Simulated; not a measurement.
# WS2: 7 runs along one coordinate

System: WS2 (Pm, 3 atoms in the cell).
Method: DFT PBEsol, scalar-relativistic, plane waves, PAW, no spin polarisation.

The 7 runs differ only in the geometry, by a strain of the cell at fixed fractional positions. Against run 4, the strain is εxx = −0.01 η, εxy = η and εyy = −0.01 η. The structure derives from a Materials Project entry.

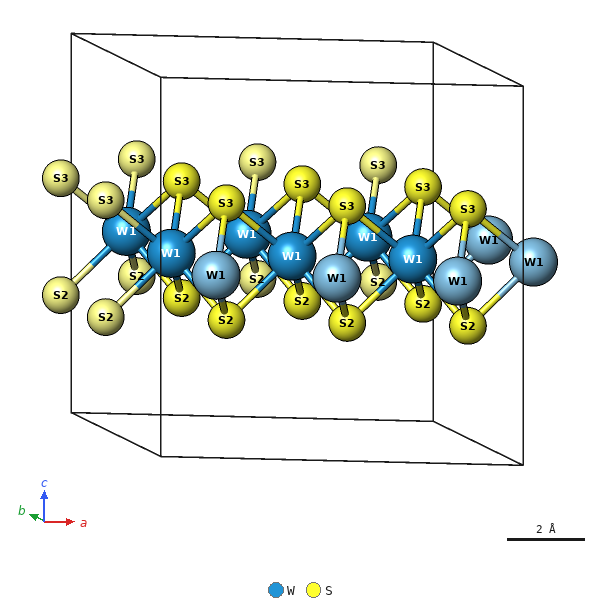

Figure 1. The structure of run 4 (ball-and-stick view of the 3 × 2 repeat of the cell, with the vacuum cut short, seen slightly off an axis; neighbours outside the cell are drawn fainter; atoms are numbered from 1 in the order of the input). An atom can appear more than once, as a periodic image.

**Input of run 4**
```yaml
crystal:
  lattice:
    - [3.1835163552, 0.0397939544, 0.0]
    - [-1.5572956021, 2.7371090597, 0.0]
    - [0.0, 0.0, 16.95057789]
  atoms:
    - { symbol: W, position: [0.3333333333, 0.6666666667, 0.0] }
    - { symbol: S, position: [0.6666666667, 0.3333333333, 0.90799949] }
    - { symbol: S, position: [0.6666666667, 0.3333333333, 0.09200051] }
basis:
  ecutwfc: 420
kpoints:
  mp_grid: { grid: [12, 12, 2] }
hamiltonian:
  xc: pbesol
scf:
  occupations: { method: gaussian, width: 0.05 }
output:
  forces: true
  stress: true
  eigenvalues: true
```

Command:
```bash
dft run input.yaml --threads 1 --pin off --max-ram 2560MiB --backend cpu --events-out ev --progress --plain --runs-dir out
```

Run 3 differs from it as follows:
```diff
-    - [3.1835163552, 0.0397939544, 0.0]
-    - [-1.5572956021, 2.7371090597, 0.0]
+    - [3.1835163552, 0.0198969772, 0.0]
+    - [-1.5745268898, 2.7470575483, 0.0]
```

**Results, with one run withheld**

```tsv
run	strain parameter η (%)	free energy per atom, from the lowest run given (meV)	pressure (GPa)	gap on the mesh (eV)
1	−6.2510	50.53	−0.61	1.76
2	−3.7506	10.10	−0.96	1.78
3	−0.6251	?	?	?
4	0.0000	0.00	−1.05	1.78
5	0.6251	4.21	−1.01	1.78
6	1.8753	17.68	−0.90	1.77
7	3.1255	37.89	−0.72	1.77
```

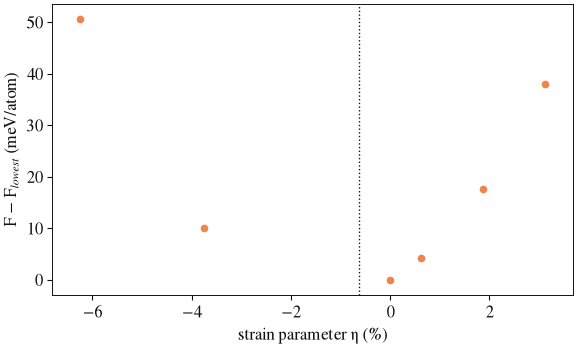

Figure 2. Free energy per atom of the runs given; the dotted line marks run 3.

What should run 3 give?

A cubic polynomial in the coordinate, fitted to the 6 runs given, misses them by under 0.01 meV per atom. With x = η + 0.7293, it reads F = −2.7858 + 2.2465 x + 2.1549 x² − 0.00010531 x³ (meV per atom). At run 3 it gives −2.53 meV per atom, and the run itself gives −2.52. The fit has its minimum at η = −1.2505 %.

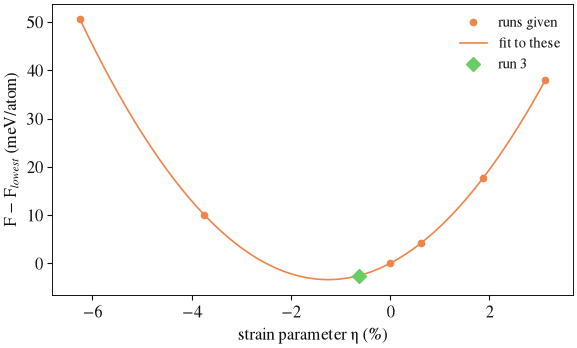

Figure 3. The fit and the withheld run.

**Output, shortened to warnings, some set-up lines, iterations and results (run 3)**
```
Basis set: ecut = 420 eV, 2927 PW (Γ), exchange–correlation on 48×48×240 points (8 copies of the dense FFT grid, shifted against one another)
Symmetry: 2 space group operations
k-points: 148 of 288 (time reversal used)
Initial density: superposition of atomic densities (neutral atoms: chi_scale 0, normalization atom), corrected by the library's trained network
[...]
SCF iter   1: F=—  HF=-12029.046037 eV  |F-HF|=—  |Δ(HF+E_count)|=         —  Δρ=5.54e-3  dr2=1.07e-1  ethr=1.77e-3  ⟨swp⟩=9.2  Hψ=18207  notcnv=0
SCF iter   2: F=—  HF=-12029.091547 eV  |F-HF|=—  |Δ(HF+E_count)|=   4.55e-2  Δρ=7.98e-3  dr2=3.55e-1  ethr=4.10e-4  ⟨swp⟩=3.3  Hψ=6109  notcnv=0  recentre
SCF iter   3: F=—  HF=-12029.033823 eV  |F-HF|=—  |Δ(HF+E_count)|=   5.77e-2  Δρ=1.98e-3  dr2=3.94e-3  ethr=4.10e-4  ⟨swp⟩=3.0  Hψ=4689  notcnv=0
SCF iter   4: F=—  HF=-12029.037182 eV  |F-HF|=—  |Δ(HF+E_count)|=   3.36e-3  Δρ=3.94e-4  dr2=1.21e-4  ethr=1.51e-5  ⟨swp⟩=2.1  Hψ=4809  notcnv=0
SCF iter   5: F=—  HF=-12029.037298 eV  |F-HF|=—  |Δ(HF+E_count)|=   1.16e-4  Δρ=1.30e-4  dr2=9.73e-6  ethr=4.66e-7  ⟨swp⟩=2.7  Hψ=4888  notcnv=0
SCF iter   6: F=—  HF=-12029.037280 eV  |F-HF|=—  |Δ(HF+E_count)|=   1.84e-5  Δρ=2.36e-5  dr2=1.11e-6  ethr=3.74e-8  ⟨swp⟩=2.2  Hψ=4433  notcnv=0
SCF iter   7: F=-12029.037280 eV  HF=-12029.037280 eV  |F-HF|=2.05e-8  |Δ(HF+E_count)|=   2.30e-7  Δρ=4.34e-6  dr2=1.94e-8  ethr=3.85e-10  ⟨swp⟩=6.3  Hψ=15885  notcnv=0
SCF 1 converged in 7 iterations: F = -12029.037280 eV  dr2 = 1.94e-8
SCF converged after 7 iterations
Free energy (F): -12029.037280 eV
Harris-Foulkes:  -12029.037280 eV  (|F-HF|=2.05e-8)
Internal energy: -12029.037280 eV  (E = F + TS)
E sigma→0 (E₀):  -12029.037280 eV
Fermi energy:    1.110692 eV
--- Per-component energies (eV) ---
  E_band       = -467.613095
  E_kinetic    = 665.205153
  E_local      = -12409.341113  (includes V_loc(G=0)·N_el)
  E_nonlocal   = 60.232534
  E_hartree    = 5883.792193
  E_xc         = -457.950499
  E_vxc        = -413.969750  (∫ρ·V_xc dr)
  E_paw        = -9604.436102  (= ΣΔE_a)
  E_vpaw       = -137.322555  (= ΣTr[D̂ρ^β])
  E_aug_tail   = -0.000064  (compensation charges beyond the density's cutoff)
  E_ewald      = 3833.114928
  E_core_change = 0.345691  (= ΣΔE_core)
  E_smearing   = -0.000000  (= −TS)
  E_closure    = 0.000000  (closes the sum)
  Σ components = -12029.037280   (vs F -12029.037280, Δ=0.00e0)
--- Forces (eV/Å), atoms counted from 1 ---
  atom   1  W     -0.08408112     0.00238526     0.00000000
  atom   2  S      0.04204124    -0.00119253     0.12514601
  atom   3  S      0.04204124    -0.00119253    -0.12514601
  max |Σ_I F_I| component: 1.35e-6 eV/Å
--- Stress (GPa, compression-positive) ---
       -1.402074      -0.443767       0.000000
       -0.443767      -1.396902       0.000000
        0.000000       0.000000      -0.420385
  P = ⅓ Tr σ = -1.0731 GPa (-10.731 kbar)
```

Notes: Spin–orbit coupling is left out, which matters for W.

Run times: 7 timed runs behind this (PBEsol single point; inputs of 3 atoms) took 47 to 57 s of wall time each (median 53 s), on one thread of Intel Xeon at 2.5 GHz (Skylake/Cascade Lake). The hosts were shared, and the program was a development build.
